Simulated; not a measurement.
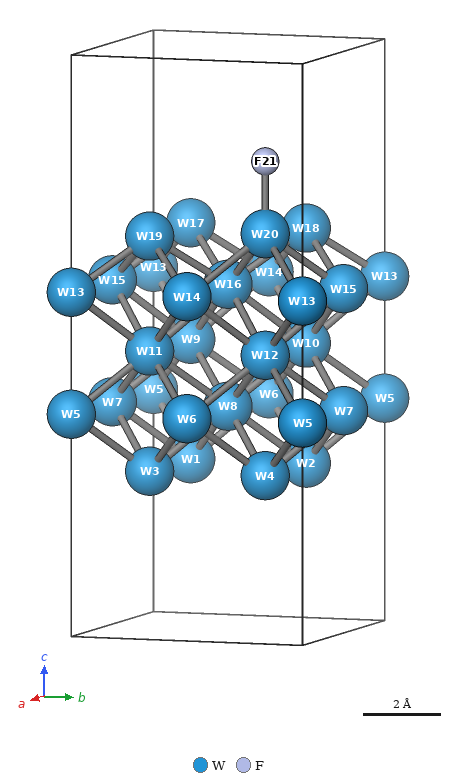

**Figure 1.** The input geometry (ball-and-stick view of the cell of the calculation, with the vacuum cut short, seen slightly off an axis; atoms are numbered from 1 in the order of the input). An atom can appear more than once, as a periodic image.

Single-point calculation of W20F (part 1 of 2)

The run: single-point calculation of W20F (slab, 21 atoms in the cell). Method and program: DFT PBE, scalar-relativistic, plane waves, PAW, no spin polarisation.

The structure derives from an entry of the Crystallography Open Database. It belongs to a series of runs on one base structure; here: F at a top W site. Figures and captions count atoms from 1; the log counts them from 0 in places.

Input file:
```yaml
crystal:
  lattice:
    - [6.3892, 0.0, 0.0]
    - [0.0, 6.3892, 0.0]
    - [0.0, 0.0, 28.5892001891]
  atoms:
    - { symbol: W, position: [0.25, 0.25, 0.349782433] }
    - { symbol: W, position: [0.25, 0.75, 0.349782433] }
    - { symbol: W, position: [0.75, 0.25, 0.349782433] }
    - { symbol: W, position: [0.75, 0.75, 0.349782433] }
    - { symbol: W, position: [0.0, 0.0, 0.405653187] }
    - { symbol: W, position: [0.0, 0.5, 0.405653187] }
    - { symbol: W, position: [0.5, 0.0, 0.405653187] }
    - { symbol: W, position: [0.5, 0.5, 0.405653187] }
    - { symbol: W, position: [0.25, 0.25, 0.459225216] }
    - { symbol: W, position: [0.25, 0.75, 0.4598528055] }
    - { symbol: W, position: [0.75, 0.25, 0.4598528055] }
    - { symbol: W, position: [0.75, 0.75, 0.4600496036] }
    - { symbol: W, position: [-0.0001172358, -0.0001172358, 0.5174265529] }
    - { symbol: W, position: [-0.0001172358, 0.5001172358, 0.5174265529] }
    - { symbol: W, position: [0.5001172358, -0.0001172358, 0.5174265529] }
    - { symbol: W, position: [0.5001172358, 0.5001172358, 0.5174265529] }
    - { symbol: W, position: [0.25, 0.25, 0.5659877744] }
    - { symbol: W, position: [0.25, 0.75, 0.5652088197] }
    - { symbol: W, position: [0.75, 0.25, 0.5652088197] }
    - { symbol: W, position: [0.75, 0.75, 0.5714635186] }
    - { symbol: F, position: [0.75, 0.75, 0.6377850959] }
basis:
  ecutwfc: 600.0
  fft_grid_basis: typed
kpoints:
  mp_grid: { grid: [9, 9, 1] }
hamiltonian:
  xc: pbe
  pseudopotentials: { kind: paw }
scf:
  occupations: { method: gaussian, width: 0.1 }
output:
  forces: true
  eigenvalues: true
  band_densities:
    - { e_range: [-2.0, -1.0] }
    - { e_range: [-1.0, -0.5] }
    - { e_range: [-0.5, -0.25] }
    - { e_range: [-0.25, 0.0] }
    - { e_range: [0.0, 0.25] }
    - { e_range: [0.25, 0.5] }
    - { e_range: [0.5, 1.0] }
    - { e_range: [1.0, 1.5] }
  band_residual_tolerance: 1.0e-05
  write_potential: true
  elf: true
  write_density: true
  volumetric_format: npy
efield:
  axis: 3
  dipole_correction: true
  ramp_width: 0.04
checkpoint:
  read: start.run
  write: ck
  compress: false
  write_wavefunctions: false
  write_every: 100000
```

Hardware: 4 threads of Intel Xeon (Granite Rapids), 160 GiB of memory available, shared host.

Command:
```bash
dft run input.yaml --threads 4 --pin off --max-ram 8847MiB --backend cpu --events-out ev --progress --plain --runs-dir out
```

What the program printed:
```
Warning: checkpoint.read: spin treatment differs: saved collinear, current unpolarized; the saved charge density seeds this run and the saved magnetisation is not carried: this deck is unpolarised; the saved density holds an absolute magnetisation of 6.7e-4 μB; saved orbitals and DFT+U occupations are not carried; the saved PAW projector densities are carried summed over spin
Engine: dft, x86_64-unknown-linux-gnu
Pseudopotentials: kind: paw
Pseudopotential: W, paw, valence charge 14, recommended cutoff 420 eV (normal), W.paw
Pseudopotential: F, paw, valence charge 7, recommended cutoff 420 eV (normal), F.paw
Functional definition: PBE
  parameter kappa = 0.804
  parameter beta = 0.06672455060314922
  exchange = pbe_x(kappa = kappa, mu = beta*pi^2/3)
  correlation = pbe_c(beta = beta)
Crystal: 21 atoms, lattice volume = 1167.065 Å³
Basis set: ecut = 600 eV, 38959 PW (Γ), exchange–correlation on 108×108×480 points (8 copies of the dense FFT grid, shifted against one another)
Bands: 173, of which v1, the nominal top of the filled ones, is band 144 counted from 1 (143 counted from 0)
Symmetry: 8 space group operations
Space group: P4mm (ITA 99), of the structure as read, at distance tolerance 1.1e-4 Å
k-points: 15 of 81
Non-local potential: W, projectors of the file, l = 0: 3, l = 1: 2, l = 2: 2, l = 3: 1
Non-local potential: F, projectors of the file, l = 0: 2, l = 1: 2, l = 2: 1
PAW form: soft (Blöchl's): semilocal exchange-correlation on the pseudo side does not see the compensation charge
PAW one-centre angular grid: W, 590 points (default); XC on 64 Gauss nodes
PAW one-centre angular grid: F, 110 points (default); XC on 64 Gauss nodes
Initial density: read from a saved state, or passed on in memory by an earlier SCF of this step, an earlier step, the calling program or the single point that the run made first
Initial wavefunctions: pseudopotential atomic-orbital guess
Functional: x = pbe(κ = 0.804, μ = 0.2195149727645171), c = pbe(β = 0.06672455060314922)
iter 1 solved again at ethr=1.35e-5 eV; its pass at ethr=3.10e-3 eV (dr2=3.87e-2 eV) is discarded
SCF iter   1: F=—  HF=-208485.397812 eV  |F-HF|=—  |Δ(HF+E_count)|=         —  Δρ=4.77e-4  dr2=3.35e-2  ethr=1.35e-5  p=-0.063 e·Å  D=-9.79e-3 V/Å  ΔV_dip=0.28 eV  dr2_dipole=1.38e-2  V_vac-E_F(+/−)=4.52/4.24 eV  ⟨swp⟩=3.3  Hψ=17450  notcnv=0
efield: sawtooth ramp at fractional position 0.9800 (handed on by an earlier solve), width 0.0400; the density the first Hamiltonian is built on has a dipole p = -0.063 e·Å; the dipole correction subtracts the counter field D = -9.79e-3 V/Å, which shifts the + side's vacuum level by +0.28 eV against the − side's; the planar-averaged density in the ramp window peaks in size at 3.5e-8 e/Å³
preconditioner: auto → LDOS  [metal: Δε(μ)=0.013 eV  Ē_g=4.407 eV  σ=0.100 eV  W_gap=0.07  n_scr=182 (ndim 8)  ℏωp=12.2 eV  f_vac=0.637  D(μ)=23.95/eV (n_scr^D=128)  β→1.0]
SCF iter   2: F=—  HF=-208485.396850 eV  |F-HF|=—  |Δ(HF+E_count)|=   9.62e-4  Δρ=1.80e-4  dr2=6.93e-4  ethr=1.17e-5  p=-0.052 e·Å  D=-8.08e-3 V/Å  ΔV_dip=0.23 eV  dr2_dipole=1.09e-4  V_vac-E_F(+/−)=4.50/4.27 eV  ⟨swp⟩=1.2  Hψ=2598  notcnv=0
SCF iter   3: F=—  HF=-208485.396879 eV  |F-HF|=—  |Δ(HF+E_count)|=   2.99e-5  Δρ=9.36e-5  dr2=2.54e-4  ethr=2.41e-7  p=-0.050 e·Å  D=-7.70e-3 V/Å  ΔV_dip=0.22 eV  dr2_dipole=5.80e-5  V_vac-E_F(+/−)=4.49/4.27 eV  ⟨swp⟩=2.3  Hψ=4702  notcnv=0
SCF iter   4: F=—  HF=-208485.396858 eV  |F-HF|=—  |Δ(HF+E_count)|=   2.15e-5  Δρ=3.35e-5  dr2=3.32e-5  ethr=8.83e-8  p=-0.049 e·Å  D=-7.54e-3 V/Å  ΔV_dip=0.22 eV  dr2_dipole=9.07e-8  V_vac-E_F(+/−)=4.49/4.28 eV  ⟨swp⟩=2.1  Hψ=4294  notcnv=0
SCF iter   5: F=—  HF=-208485.397932 eV  |F-HF|=—  |Δ(HF+E_count)|=   1.07e-3  Δρ=1.31e-5  dr2=5.18e-6  ethr=1.16e-8  p=-0.048 e·Å  D=-7.46e-3 V/Å  ΔV_dip=0.21 eV  dr2_dipole=9.70e-8  V_vac-E_F(+/−)=4.49/4.28 eV  ⟨swp⟩=2.9  Hψ=4980  notcnv=0
SCF iter   6: F=—  HF=-208485.397932 eV  |F-HF|=—  |Δ(HF+E_count)|=   1.06e-7  Δρ=4.59e-6  dr2=6.93e-7  ethr=1.81e-9  p=-0.048 e·Å  D=-7.40e-3 V/Å  ΔV_dip=0.21 eV  dr2_dipole=2.82e-8  V_vac-E_F(+/−)=4.49/4.28 eV  ⟨swp⟩=2.5  Hψ=3579  notcnv=0
SCF iter   7: F=—  HF=-208485.397932 eV  |F-HF|=—  |Δ(HF+E_count)|=   1.19e-9  Δρ=2.36e-6  dr2=2.09e-7  ethr=3.48e-11  p=-0.047 e·Å  D=-7.36e-3 V/Å  ΔV_dip=0.21 eV  dr2_dipole=6.55e-10  V_vac-E_F(+/−)=4.49/4.28 eV  ⟨swp⟩=27.7  Hψ=26413  notcnv=0
SCF iter   8: F=-208485.397932 eV  HF=-208485.397932 eV  |F-HF|=1.43e-8  |Δ(HF+E_count)|=   6.00e-9  Δρ=7.35e-7  dr2=2.33e-8  ethr=3.48e-11  p=-0.047 e·Å  D=-7.35e-3 V/Å  ΔV_dip=0.21 eV  dr2_dipole=2.32e-9  V_vac-E_F(+/−)=4.49/4.28 eV  ⟨swp⟩=16.5  Hψ=21449  notcnv=0
SCF 1 converged in 8 iterations: F = -208485.397932 eV  dr2 = 2.33e-8
  greatest PAW one-centre occupation: 1.000 electrons in one spin orbital (limit 2), on the W atom at site 19 (counted from 0), in its partial waves of l = 0
NSCF: frozen V_eff on 12 k-points
efield: sawtooth ramp at fractional position 0.9800 (kept from the solve that this one continues, or follows in the run), width 0.0400; the density the first Hamiltonian is built on has a dipole p = -0.047 e·Å; the dipole correction subtracts the counter field D = -7.35e-3 V/Å, which shifts the + side's vacuum level by +0.21 eV against the − side's; the planar-averaged density in the ramp window peaks in size at 3.5e-8 e/Å³
SCF converged after 8 iterations
the last check of whether an eigenvalue changes by more than its tolerance under the output density was not made (no_room)
Free energy (F): -208485.397932 eV
Harris-Foulkes:  -208485.397932 eV  (|F-HF|=1.43e-8)
Internal energy: -208485.277246 eV  (E = F + TS)
E sigma→0 (E₀):  -208485.337589 eV
Entropy (-TS):   -0.120685 eV (-5.747 meV/atom)
Fermi energy:    3.101155 eV
Dipole field:    D = -0.007374 V/Å  (p = -0.047561 e·Å, saw-weighted, corrected)
Work function:   Φ+ = 4.4931 eV   Φ− = 4.2822 eV
Levels:          The Fermi level and band energies are counted from a zero that moves with the ramp; work functions are not
--- Per-component energies (eV) ---
  E_band       = -7076.844144
  E_kinetic    = 9150.230779
  E_local      = -459776.209504  (includes V_loc(G=0)·N_el)
  E_nonlocal   = 102.652355
  E_hartree    = 225423.885210
  E_xc         = -5385.498348
  E_vxc        = -4834.317252  (∫ρ·V_xc dr)
  E_paw        = -171450.454611  (= ΣΔE_a)
  E_vpaw       = -2564.828835  (= ΣTr[D̂ρ^β])
  E_aug_tail   = -0.000032  (compensation charges beyond the density's cutoff)
  E_efield     = 0.000175  (sawtooth field / dipole correction)
  E_vefield    = -2.162571  (∫n·V_field dr)
  E_ewald      = 193450.116731
  E_smearing   = -0.120685  (= −TS)
  E_closure    = -0.000000  (closes the sum)
  Σ components = -208485.397932   (vs F -208485.397932, Δ=0.00e0)
--- Forces (eV/Å), atoms counted from 1 ---
  atom   1  W      0.00000000    -0.00000000     1.51684374
  atom   2  W      0.00000000     0.00000000     1.54301539
  atom   3  W      0.00000000     0.00000000     1.54301539
  atom   4  W      0.00000000     0.00000000     1.51920907
  atom   5  W     -0.00175575    -0.00175575    -1.52981953
  atom   6  W     -0.00175575     0.00175575    -1.52981953
  atom   7  W      0.00175575    -0.00175575    -1.52981953
  atom   8  W      0.00175575     0.00175575    -1.52981953
  atom   9  W     -0.00000000    -0.00000000    -0.03079181
  atom  10  W      0.00000000     0.00000000     0.00180216
  atom  11  W      0.00000000    -0.00000000     0.00180216
  atom  12  W      0.00000000     0.00000000     0.08376598
  atom  13  W      0.00521310     0.00521310    -0.05963969
  atom  14  W      0.00521310    -0.00521310    -0.05963969
  atom  15  W     -0.00521310     0.00521310    -0.05963969
  atom  16  W     -0.00521310    -0.00521310    -0.05963969
  atom  17  W      0.00000000     0.00000000     0.07354519
  atom  18  W      0.00000000    -0.00000000     0.02049096
  atom  19  W      0.00000000     0.00000000     0.02049096
  atom  20  W      0.00000000     0.00000000     0.08582810
  atom  21  F     -0.00000000     0.00000000    -0.02091866
  max |Σ_I F_I| component: 2.62e-4 eV/Å
--- Band table (eV; the first three rows and the last of 15) ---
  k-point 0: bands = ["-71.2645", "-70.9822", "-70.9601", "-70.9360", "-70.9088", "-70.8982", "-70.8876", "-70.8827", "-70.8765", "-70.7627", "-70.7406", "-70.7406", "-70.7326", "-70.7171", "-70.6873", "-70.6848", "-70.6848", "-70.6766", "-70.6628", "-70.6021", "-35.9550", "-35.7549", "-35.7321", "-35.7321", "-35.6691", "-35.6630", "-35.6630", "-35.5161", "-35.5161", "-35.4872", "-35.4247", "-35.4092", "-35.4092", "-35.4079", "-35.3738", "-35.3738", "-35.3294", "-35.2697", "-35.2487", "-35.2487",
      "-35.1811", "-35.1811", "-35.1775", "-35.1672", "-35.1672", "-35.1271", "-35.1046", "-35.0887", "-35.0887", "-35.0655", "-35.0167", "-35.0167", "-34.9759", "-34.9346", "-34.9346", "-34.9256", "-34.9220", "-34.9208", "-34.9208", "-34.8965", "-34.8777", "-34.8752", "-34.8665", "-34.8342", "-34.7751", "-34.7434", "-34.7434", "-34.6774", "-34.6774", "-34.6644", "-34.6508", "-34.6508", "-34.6117", "-34.6020", "-34.5824", "-34.5824", "-34.4780", "-34.4780", "-34.4760", "-34.4760",
      "-21.1610", "-5.6578", "-3.9532", "-3.5379", "-2.8607", "-2.8607", "-2.6039", "-2.5722", "-2.5548", "-2.5548", "-2.3051", "-2.2077", "-2.1496", "-1.9943", "-1.9765", "-1.9765", "-1.5660", "-1.1669", "-1.1336", "-1.1117", "-1.1067", "-1.0840", "-0.8396", "-0.7054", "-0.2226", "-0.2226", "-0.1877", "0.0202", "0.0202", "0.1680", "0.1987", "0.1987", "0.2300", "0.5273", "0.5273", "0.6785", "0.7622", "0.7940", "0.9076", "0.9232",
      "0.9232", "1.2767", "1.2767", "1.6324", "1.7073", "1.7079", "1.8660", "2.0221", "2.0221", "2.0483", "2.0483", "2.1431", "2.2022", "2.2022", "2.4313", "2.4313", "2.8312", "2.8451", "2.8451", "3.0573", "3.0755", "3.0827", "3.0886", "3.1666", "3.1666", "3.3192", "3.4190", "3.4190", "4.1073", "4.1300", "4.2991", "4.2991", "4.5933", "4.5933", "4.6428", "4.6428", "4.7199", "4.7290", "4.7802", "4.7951",
      "4.8377", "4.8377", "4.8887", "4.9269", "4.9269", "5.2520", "5.2534", "5.3414", "5.4627", "5.4627", "5.4979", "5.6824", "5.7631"]
```

The run behind this (21 atoms in its input) took 4.7 min of wall time on 4 threads of Intel Xeon 6975P-C (Granite Rapids). The machine was shared, and the program was a development build.
